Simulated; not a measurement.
# Electron bands of WO₂

A single layer of WO₂ with a hexagonal cell, 2.5 Å from its lowest to its highest nuclei, a = 2.834 Å in the plane. These bands were calculated with the PBE functional (a plane-wave cutoff of 420 eV and 11 × 11 × 1 k-points). Zero is the top of the valence band.

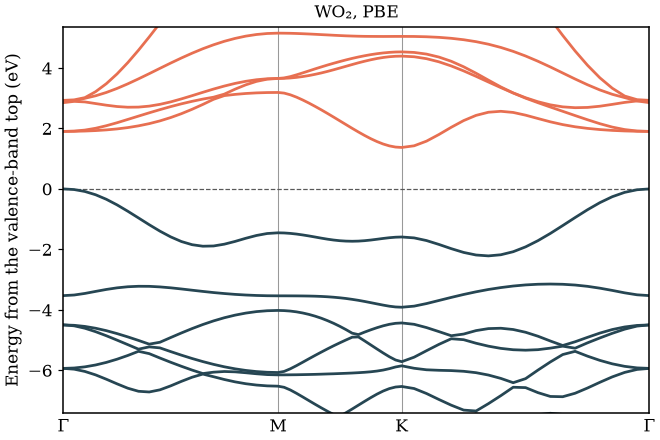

## Exercises

1. Where on the path does the valence band peak?
2. Where does the lowest empty state lie?
3. Is the gap on this path direct, and how large is it?

## Answers

1. At Γ.
2. At K.
3. Indirect, 1.37 eV; the smallest vertical gap is 1.90 eV.

PBE as a rule gives too small a gap, so the measured one is probably larger. Spin–orbit coupling is left out.

Measured cost: 3.6 s on 4 threads of Intel Xeon Platinum 8375C at 2.90GHz (Ice Lake), shared host (SCF and bands, PBE, WO2, 3 atoms, k-mesh 11×11×1, cutoff 420 eV).
